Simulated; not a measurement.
# Ge: geometry relaxation

Ge (Fd-3m, 8 atoms in the cell), computed with DFT r2SCAN, scalar-relativistic, plane waves, PAW, no spin polarisation.

The structure derives from a Materials Project entry. It belongs to a series of runs on one base structure; here: 0 of 8 Ge sites taken by Mn, cell and atoms relaxed.

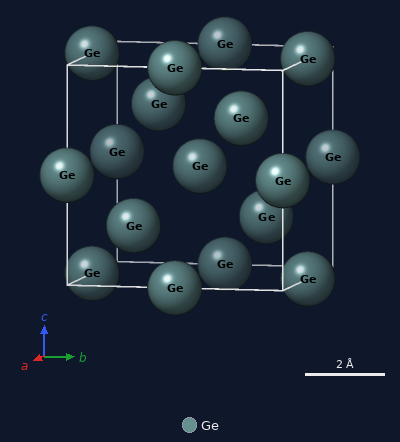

The input geometry (spheres-only view of the cell of the calculation, seen slightly off an axis).

**Results in brief**

```tsv
quantity	value
outcome	converged
space group (tolerance 0.01 Å)	Fd-3m (227)
electrons treated	112
free energy	−34423.2529 eV
Fermi energy	8.448 eV
gap on the k-point mesh	0.36 eV
pressure	0.00 GPa
final volume	182.75 Å³
largest force (length of the vector) at the end	under 0.001 eV/Å
final cell	a = 5.675 Å, b = 5.675 Å, c = 5.675 Å, α = 90.00°, β = 90.00°, γ = 90.00°
hardware	1 thread of Intel Xeon @ 2.50GHz (Skylake/Cascade Lake), 64 GiB of memory available, shared host
wall time	64 s
peak memory	0.96 GiB
```

**The input**
```yaml
crystal:
  lattice:
    - [5.6748542148, 0.0, 0.0]
    - [0.0, -5.6748542148, 0.0]
    - [0.0, 0.0, -5.6748542148]
  atoms:
    - { symbol: Ge, position: [0.5, 0.0, 0.0] }
    - { symbol: Ge, position: [0.0, 0.5, 0.0] }
    - { symbol: Ge, position: [0.0, 0.0, 0.5] }
    - { symbol: Ge, position: [0.5, 0.5, 0.5] }
    - { symbol: Ge, position: [0.75, 0.75, 0.75] }
    - { symbol: Ge, position: [0.25, 0.25, 0.75] }
    - { symbol: Ge, position: [0.25, 0.75, 0.25] }
    - { symbol: Ge, position: [0.75, 0.25, 0.25] }
basis:
  ecutwfc: 500
kpoints:
  mp_grid: { grid: [6, 6, 6] }
hamiltonian:
  xc: r2scan
scf:
  occupations: { method: gaussian, width: 0.1 }
output:
  forces: true
  stress: true
  eigenvalues: true
relax:
  adjacent_minimum: "off"
  f_tol: 0.015
  max_steps: 60
  cell: { stress_tol: 0.15 }
```

Command:
```bash
dft run input.yaml --threads 1 --pin off --max-ram 2560MiB --backend cpu --events-out ev --progress --plain --runs-dir out
```

**The program's output**
```
Engine: dft, x86_64-unknown-linux-gnu
Pseudopotentials: kind: paw
Pseudopotential: Ge, paw, valence charge 14, recommended cutoff 500 eV (meta_gga), Ge.paw
Functional definition: r2SCAN
  parameter k0 = 0.174
  parameter k1 = 0.065
  parameter a1 = 4.9479
  exchange = r2scan_x(k0 = k0, k1 = k1, a1 = a1)
  correlation = r2scan_c
Crystal: 8 atoms, lattice volume = 182.753 Å³
Basis set: ecut = 500 eV, 4697 PW (Γ), exchange–correlation on 180×180×180 points (64 copies of the dense FFT grid, shifted against one another)
Bands: 68, of which v1, the nominal top of the filled ones, is band 56 counted from 1 (55 counted from 0)
Symmetry: 192 space group operations
Space group: Fd-3m (ITA 227), of the structure as read, at distance tolerance 5.7e-5 Å
k-points: 20 of 216
Non-local potential: Ge, projectors of the file, l = 0: 2, l = 1: 2, l = 2: 3, l = 3: 1
PAW form: soft (Blöchl's): semilocal exchange-correlation on the pseudo side does not see the compensation charge
PAW frozen core: Ge, regenerated for the run's functional (the file was generated under x = pbe(κ = 0.804, μ = 0.2195149727645171), c = pbe(β = 0.06672455060314922))
PAW one-centre angular grid: Ge, 590 points (default); XC on 160 Gauss nodes
Initial density: superposition of atomic densities (neutral atoms: chi_scale 0, normalization atom), corrected by the library's trained network
Initial wavefunctions: pseudopotential atomic-orbital guess
Functional: x = r2scan, c = r2scan; τ floored in thin density (d = 2e-4 eV/Å³)
SCF iter   1: F=—  HF=-34423.217111 eV  |F-HF|=—  |Δ(HF+E_count)|=         —  Δρ=6.48e-3  dr2=2.42e-2  dr2_τ=1.75e-2  ethr=1.77e-3  ⟨swp⟩=6.0  Hψ=4733  notcnv=0  defer=3
preconditioner: auto → Resta (q_TF=auto, 2.514 Å⁻¹)  ε∞=2.5  [insulator: Δε(μ)=0.304 eV  Ē_g=23.525 eV  σ=0.100 eV  W_gap=0.97  n_scr=56 (ndim 8)  ℏωp=29.1 eV  f_vac=0.080  D(μ)=0.02/eV (n_scr^D=0)  ε∞_Penn≈2.5]
SCF iter   2: F=—  HF=-34423.252746 eV  |F-HF|=—  |Δ(HF+E_count)|=   3.56e-2  Δρ=1.45e-3  dr2=1.60e-3  dr2_τ=9.71e-5  ethr=2.16e-5  ⟨swp⟩=2.0  Hψ=2829  notcnv=0  defer=111
SCF iter   3: F=—  HF=-34423.252808 eV  |F-HF|=—  |Δ(HF+E_count)|=   6.21e-5  Δρ=1.08e-3  dr2=6.92e-4  dr2_τ=7.90e-6  ethr=1.43e-6  ⟨swp⟩=2.0  Hψ=2050  notcnv=0  defer=111
SCF iter   4: F=—  HF=-34423.252943 eV  |F-HF|=—  |Δ(HF+E_count)|=   1.35e-4  Δρ=5.03e-5  dr2=2.85e-6  dr2_τ=1.17e-7  ethr=6.18e-7  ⟨swp⟩=2.0  Hψ=1569  notcnv=0  defer=111
SCF iter   5: F=—  HF=-34423.252875 eV  |F-HF|=—  |Δ(HF+E_count)|=   6.78e-5  Δρ=1.62e-5  dr2=4.68e-7  dr2_τ=5.66e-9  ethr=2.54e-9  ⟨swp⟩=2.0  Hψ=2369  notcnv=0  defer=111
SCF iter   6: F=-34423.252875 eV  HF=-34423.252875 eV  |F-HF|=1.08e-8  |Δ(HF+E_count)|=   5.22e-8  Δρ=2.65e-6  dr2=9.32e-9  dr2_τ=9.50e-11  ethr=8.93e-11  ⟨swp⟩=10.9  Hψ=6014  notcnv=0
SCF 1 converged in 6 iterations: F = -34423.252875 eV  dr2 = 9.32e-9
  greatest PAW one-centre occupation: 0.998 electrons in one spin orbital (limit 2), on the Ge atom at site 7 (counted from 0), in its partial waves of l = 2
relax step   1: F+E_penalty+E_count = -34423.25287510 eV  Δ(F+E_penalty+E_count) = +0.000e0 eV  max|allowed force component| = 2.689e-17 eV/Å  Δτ_max = 0.0000 Å  P = +0.001 GPa  Ω = 182.753 Å³  (6 SCF iters, dr2 threshold 1.00e-7 eV, accepted)
Initial density: handed on by an earlier stage of this run
Initial wavefunctions: pseudopotential atomic-orbital guess (no wavefunctions were taken with the density)
iter 1 solved again at ethr=2.35e-7 eV; its pass at ethr=3.10e-3 eV (dr2=2.63e-4 eV) is discarded
SCF iter   1: F=—  HF=-34423.252895 eV  |F-HF|=—  |Δ(HF+E_count)|=         —  Δρ=3.50e-6  dr2=1.29e-8  dr2_τ=1.88e-10  ethr=2.35e-7  ⟨swp⟩=2.1  Hψ=7472  notcnv=0
eigensolver tolerance schedule: the retry pair's looser diagonalisation over-reported the residual by 20447.81 of it (diagonalisation noise at an unbounded share of the residual, at the tolerance the schedule requests for it); recorded, not acted on — ethr = c·dr2/N_el stays at c = 1.0e-1
preconditioner: auto → Resta (q_TF=auto, 2.514 Å⁻¹)  ε∞=2.5  [insulator: Δε(μ)=0.355 eV  Ē_g=23.382 eV  σ=0.100 eV  W_gap=0.99  n_scr=56 (ndim 8)  ℏωp=29.1 eV  f_vac=0.075  D(μ)=0.01/eV (n_scr^D=0)  ε∞_Penn≈2.5]
SCF iter   2: F=—  HF=-34423.252875 eV  |F-HF|=—  |Δ(HF+E_count)|=   2.00e-5  Δρ=1.92e-6  dr2=3.35e-9  dr2_τ=9.18e-11  ethr=1.15e-11  ⟨swp⟩=3.0  Hψ=3459  notcnv=0
SCF iter   3: F=—  HF=-34423.252875 eV  |F-HF|=—  |Δ(HF+E_count)|=  7.35e-10  Δρ=1.15e-6  dr2=1.43e-9  dr2_τ=1.23e-11  ethr=2.99e-12  ⟨swp⟩=2.0  Hψ=2160  notcnv=0
SCF iter   4: F=-34423.252875 eV  HF=-34423.252875 eV  |F-HF|=5.17e-10  |Δ(HF+E_count)|=   1.46e-9  Δρ=5.13e-7  dr2=1.84e-10  dr2_τ=6.38e-12  ethr=1.00e-12  ⟨swp⟩=8.2  Hψ=4571  notcnv=0
SCF 2 converged in 4 iterations: F = -34423.252875 eV  dr2 = 1.84e-10
  greatest PAW one-centre occupation: 0.998 electrons in one spin orbital (limit 2), on the Ge atom at site 3 (counted from 0), in its partial waves of l = 2
relax step   2: F+E_penalty+E_count = -34423.25287511 eV  Δ(F+E_penalty+E_count) = -9.350e-9 eV  max|allowed force component| = 1.894e-17 eV/Å  Δτ_max = 0.0000 Å  P = +0.001 GPa  Ω = 182.753 Å³  stress off target by 6.93e-4 GPa  SCF on the basis re-selected at this cell (its energy is not comparable with the rows above)  (4 SCF iters)
```

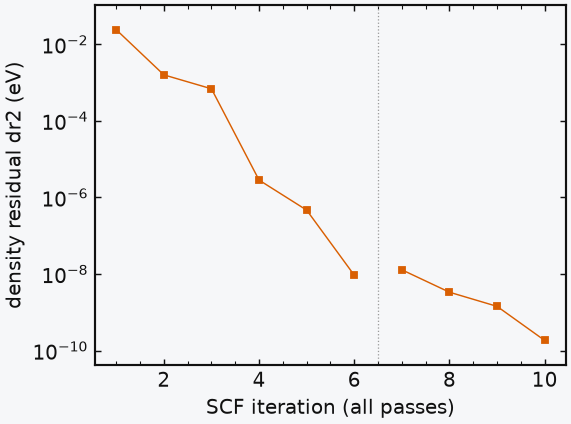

Convergence of the self-consistent field: density residual dr2 against the SCF iteration. The dotted lines part the SCF passes of the relaxation: geometry steps, rejected trials and re-solves on a re-selected basis. The passes take 6 and 4 iterations.

```
basis re-selected at this cell: Δ(F+E_penalty+E_count) = -9.350e-9 eV, ΔP = -0.000 GPa vs the last step (what re-selecting the basis moved, of the pressure what is left beyond the Pulay correction that the steps carried, after the strain that the cell walked since its last selection, with what the two solves' SCF thresholds leave and, on support functions, any second-order correction that the steps lacked; it is no measure of the basis error at this ecutwfc). This SCF's stress stands 6.93e-4 GPa from its target on what of the cell is left free (relax.cell.stress_tol is 1.50e-1 GPa) and its largest allowed force component is 1.89e-17 eV/Å (relax.f_tol is 1.50e-2 eV/Å): within both
SCF converged after 4 iterations
Free energy (F): -34423.252875 eV
Harris-Foulkes:  -34423.252875 eV  (|F-HF|=5.17e-10)
Internal energy: -34423.252834 eV  (E = F + TS)
E sigma→0 (E₀):  -34423.252855 eV
Entropy (-TS):   -0.000041 eV (-0.005 meV/atom)
Fermi energy:    8.448240 eV
--- Per-component energies (eV) ---
  E_band       = -1282.459483
  E_kinetic    = 887.811825
  E_local      = -19828.010471  (includes V_loc(G=0)·N_el)
  E_nonlocal   = 3359.774925
  E_hartree    = 8707.731950
  E_xc         = -552.742913
  E_vxc        = -543.168810  (∫ρ·V_xc dr)
  E_paw        = -16272.857240  (= ΣΔE_a)
  E_vpaw       = -2604.849802  (= ΣTr[D̂ρ^β])
  E_aug_tail   = 0.000148  (compensation charges beyond the density's cutoff)
  E_vtau       = 30.516672  (kinetic-family band-sum trace: ∫τ·v_τ [+ j·A + Jᵃ·Aᵃ] dr)
  E_ewald      = -10716.274932
  E_core_change = -8.686126  (= ΣΔE_core)
  E_smearing   = -0.000041  (= −TS)
  E_closure    = -0.000000  (closes the sum)
  Σ components = -34423.252875   (vs F -34423.252875, Δ=0.00e0)
--- Forces (eV/Å), atoms counted from 1 ---
  atom   1  Ge     0.00000000    -0.00000000    -0.00000000
  atom   2  Ge    -0.00000000     0.00000000     0.00000000
  atom   3  Ge    -0.00000000    -0.00000000    -0.00000000
  atom   4  Ge     0.00000000     0.00000000    -0.00000000
  atom   5  Ge     0.00000000     0.00000000    -0.00000000
  atom   6  Ge     0.00000000     0.00000000     0.00000000
  atom   7  Ge     0.00000000    -0.00000000     0.00000000
  atom   8  Ge     0.00000000     0.00000000     0.00000000
  max |Σ_I F_I| component: 2.89e-17 eV/Å
--- Stress (GPa, compression-positive) ---
        0.000693      -0.000000      -0.000000
       -0.000000       0.000693      -0.000000
        0.000000      -0.000000       0.000693
  P = ⅓ Tr σ = 0.0007 GPa (0.007 kbar)
--- Band table (eV; the first three rows and the last of 20) ---
  k-point 0: bands = ["-17.1802", "-17.1802", "-17.1802", "-17.1802", "-17.1802", "-17.1802", "-17.1458", "-17.1458", "-17.1458", "-17.1069", "-17.1069", "-17.0924", "-17.0924", "-17.0924", "-17.0924", "-17.0924", "-17.0924", "-16.9872", "-16.9872", "-16.9872", "-16.9872", "-16.9872", "-16.9872", "-16.9291", "-16.9291", "-16.9291", "-16.9291", "-16.9291", "-16.9291", "-16.8918", "-16.8918", "-16.8918", "-16.8736", "-16.8736", "-16.8348", "-16.8348", "-16.8348", "-16.8348", "-16.8348", "-16.8348", "-4.9706", "-0.9167", "-0.9167", "-0.9167", "-0.9167", "-0.9167", "-0.9167", "5.0675", "5.0675", "5.0675", "5.0675", "5.0675", "5.0675", "8.2582", "8.2582", "8.2582", "8.6136", "9.2523", "9.2523", "9.2523", "9.2523", "9.2523", "9.2523", "10.9808", "10.9808", "10.9808", "15.3111", "18.1442"]
  k-point 1: bands = ["-17.1845", "-17.1845", "-17.1845", "-17.1845", "-17.1782", "-17.1782", "-17.1504", "-17.1484", "-17.1484", "-17.1205", "-17.1027", "-17.0948", "-17.0827", "-17.0827", "-17.0827", "-17.0827", "-17.0581", "-17.0176", "-16.9880", "-16.9880", "-16.9880", "-16.9880", "-16.9635", "-16.9573", "-16.9376", "-16.9376", "-16.9376", "-16.9376", "-16.9106", "-16.8993", "-16.8876", "-16.8876", "-16.8774", "-16.8638", "-16.8384", "-16.8384", "-16.8310", "-16.8310", "-16.8310", "-16.8310", "-4.8525", "-2.1082", "-0.8927", "-0.8927", "-0.8927", "-0.8927", "0.4305", "4.8236", "4.8236", "4.8236", "4.8236", "5.1909", "5.1909", "6.7375", "7.7757", "7.7757", "9.0530", "9.7485", "9.8294", "9.8294", "9.8294", "9.8294", "10.0769", "10.6656", "11.6158", "11.6158", "15.8905", "16.8572"]
  k-point 2: bands = ["-17.1915", "-17.1915", "-17.1915", "-17.1915", "-17.1725", "-17.1725", "-17.1554", "-17.1554", "-17.1549", "-17.1407", "-17.0905", "-17.0685", "-17.0616", "-17.0616", "-17.0616", "-17.0616", "-17.0463", "-17.0199", "-16.9998", "-16.9914", "-16.9914", "-16.9914", "-16.9914", "-16.9546", "-16.9546", "-16.9546", "-16.9546", "-16.9430", "-16.9297", "-16.8885", "-16.8765", "-16.8765", "-16.8762", "-16.8578", "-16.8482", "-16.8482", "-16.8246", "-16.8246", "-16.8246", "-16.8246", "-4.4999", "-3.1157", "-0.8430", "-0.8430", "-0.8430", "-0.8430", "1.8997", "4.4223", "4.4223", "4.4223", "4.4223", "5.0763", "5.5562", "5.5562", "6.9251", "6.9251", "9.1419", "10.0479", "10.5069", "11.2390", "11.2390", "11.2390", "11.2390", "11.2995", "12.9160", "12.9160", "15.2479", "15.2479"]
  k-point 19: bands = ["-17.1707", "-17.1707", "-17.1707", "-17.1707", "-17.1707", "-17.1707", "-17.1707", "-17.1707", "-17.1276", "-17.1276", "-17.1276", "-17.1276", "-17.0636", "-17.0636", "-17.0636", "-17.0636", "-17.0636", "-17.0636", "-17.0636", "-17.0636", "-16.9235", "-16.9235", "-16.9235", "-16.9235", "-16.9235", "-16.9235", "-16.9235", "-16.9235", "-16.9130", "-16.9130", "-16.9130", "-16.9130", "-16.8491", "-16.8491", "-16.8491", "-16.8491", "-16.8491", "-16.8491", "-16.8491", "-16.8491", "-2.7983", "-2.7983", "-2.7983", "-2.7983", "0.4396", "0.4396", "0.4396", "0.4396", "6.7904", "6.7904", "6.7904", "6.7904", "6.7904", "6.7904", "6.7904", "6.7904", "8.6927", "8.6927", "8.6927", "8.6927", "12.2587", "12.2587", "12.2587", "12.2587", "12.2587", "12.2587", "12.2587", "12.2587"]
--- Relaxed structure (1 steps of the walk, 1 accepted, 1 SCFs on fresh bases) ---
  F+E_penalty+E_count = -34423.25287511 eV   max|allowed force component| = 1.894e-17 eV/Å   (the final SCF, on the basis selected at the relaxed cell)
  cell:  # Å, volume = 182.7528 Å³
    - [5.6748542148, 0.0, 0.0]
    - [0.0, -5.6748542148, 0.0]
    - [0.0, 0.0, -5.6748542148]
  atoms:
    - { symbol: Ge, position: [0.5, 0.0, 0.0] }
    - { symbol: Ge, position: [0.0, 0.5, 0.0] }
    - { symbol: Ge, position: [0.0, 0.0, 0.5] }
    - { symbol: Ge, position: [0.5, 0.5, 0.5] }
    - { symbol: Ge, position: [0.75, 0.75, 0.75] }
    - { symbol: Ge, position: [0.25, 0.25, 0.75] }
    - { symbol: Ge, position: [0.25, 0.75, 0.25] }
    - { symbol: Ge, position: [0.75, 0.25, 0.25] }
```

**Trajectory as extended XYZ (Å, eV, eV/Å), 2 frames, from step=1 to step=2**
```
8
Lattice="5.6749 0.0000 0.0000 0.0000 -5.6749 0.0000 0.0000 0.0000 -5.6749" Properties=species:S:1:pos:R:3:forces:R:3 step=1 energy=-34423.25287 pressure_GPa=0.00
Ge    2.8374    0.0000    0.0000    0.0000   0.0000   0.0000
Ge    0.0000   -2.8374    0.0000    0.0000   0.0000   0.0000
Ge    0.0000    0.0000   -2.8374    0.0000   0.0000   0.0000
Ge    2.8374   -2.8374   -2.8374    0.0000   0.0000   0.0000
Ge    4.2561   -4.2561   -4.2561    0.0000   0.0000   0.0000
Ge    1.4187   -1.4187   -4.2561    0.0000   0.0000   0.0000
Ge    1.4187   -4.2561   -1.4187    0.0000   0.0000   0.0000
Ge    4.2561   -1.4187   -1.4187    0.0000   0.0000   0.0000
8
Lattice="5.6749 0.0000 0.0000 0.0000 -5.6749 0.0000 0.0000 0.0000 -5.6749" Properties=species:S:1:pos:R:3:forces:R:3 step=2 energy=-34423.25287 pressure_GPa=0.00
Ge    2.8374    0.0000    0.0000    0.0000   0.0000   0.0000
Ge    0.0000   -2.8374    0.0000    0.0000   0.0000   0.0000
Ge    0.0000    0.0000   -2.8374    0.0000   0.0000   0.0000
Ge    2.8374   -2.8374   -2.8374    0.0000   0.0000   0.0000
Ge    4.2561   -4.2561   -4.2561    0.0000   0.0000   0.0000
Ge    1.4187   -1.4187   -4.2561    0.0000   0.0000   0.0000
Ge    1.4187   -4.2561   -1.4187    0.0000   0.0000   0.0000
Ge    4.2561   -1.4187   -1.4187    0.0000   0.0000   0.0000
```

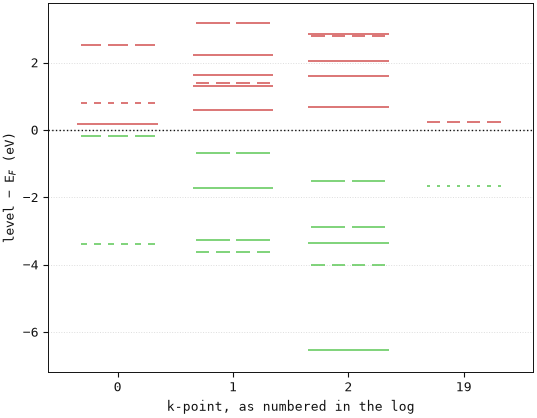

Kohn–Sham levels near the Fermi level (dotted) at the few k-points that the log prints; levels within 0.02 eV of each other stand side by side. Among these points the highest filled and lowest empty levels are 0.36 eV apart, which is the gap on the mesh.
